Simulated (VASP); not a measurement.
## Electronic structure of CdS in real space

```
CELL_PARAMETERS angstrom
5.50649 0.00000 0.00000
0.00000 5.50649 0.00000
0.00000 0.00000 5.50649
ATOMIC_POSITIONS crystal
Cd 0.00000 0.00000 0.00000
Cd 0.50000 0.50000 0.00000
Cd 0.50000 0.00000 0.50000
Cd 0.00000 0.50000 0.50000
S 0.50000 0.00000 0.00000
S 0.00000 0.50000 0.00000
S 0.00000 0.00000 0.50000
S 0.50000 0.50000 0.50000
```

Space group Fm-3m; a structure from a database of computed crystals, not necessarily the ambient phase; computed pressure about −6 GPa in this cell.

All numbers below come from VASP Kohn-Sham DFT of a periodic cell, LDA, VASP PAW LDA potentials, recommended (VASP).

Core electrons are frozen (PAW), and the valence fields are smoothed inside the atomic spheres.

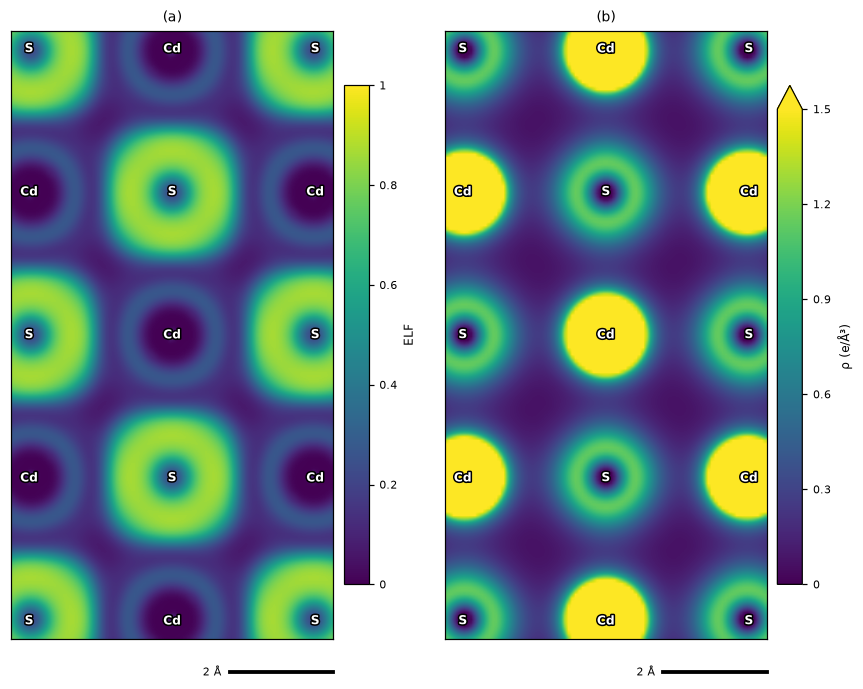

Figure 1. (a) electron localisation function; (b) valence electron density on the (010) plane of the conventional cell.

**Interpret the plot.**

The section cuts through Cd and S sites. Cd–S (2.75 Å): ρ at the midpoint is about 0.27 e/Å³; the ELF peaks at about 0.85 in the valence shell of S, 0.8 Å from its nucleus, and drops to about 0.15 between the two atoms. Between the atoms the lowest density in this plane is 0.07 e/Å³.

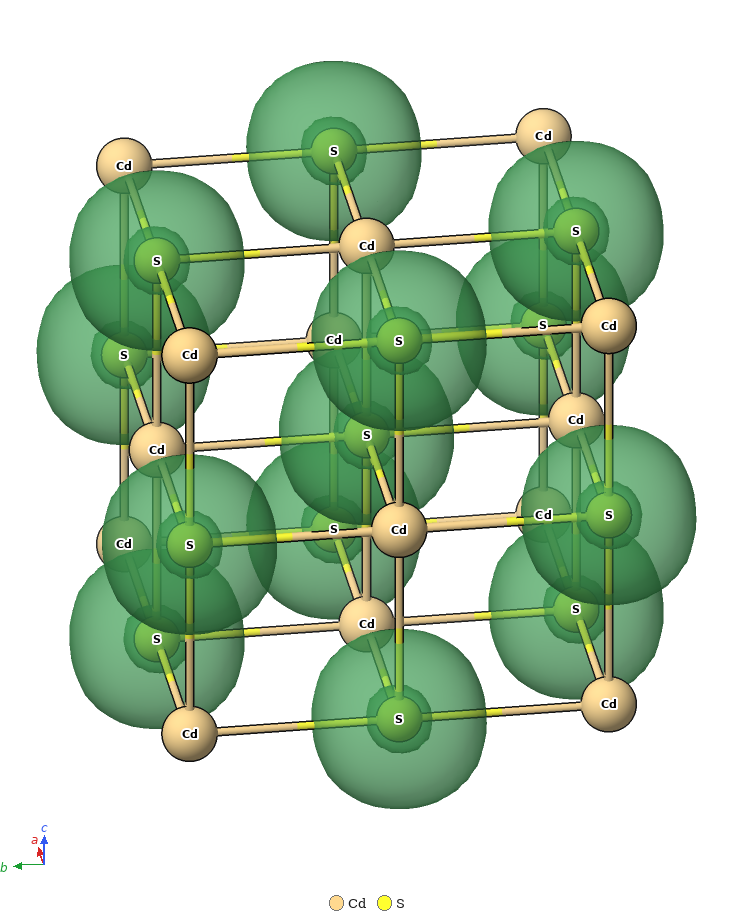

Figure 2. Isosurface of the electron localisation function at 0.7 (green), seen at an oblique angle. Only the valence region is drawn (cores and ρ < 0.01 e/Å³ removed). Sticks mark near contacts.

**Identify the bonds, lone pairs and shells in this picture.**

The ELF exceeds this value in four regions wrapped around S (the valence shell of each), counted in one cell of 8 atoms. Regions shared between cells count once.

Cost: the LDA single point behind this (2 atoms in its input) needed 5.8 s of wall time on one MPI rank of Intel Xeon 6975P-C (Granite Rapids). Command: `mpirun -np 1 vasp_std > vasp.out`. The host was shared with other jobs.
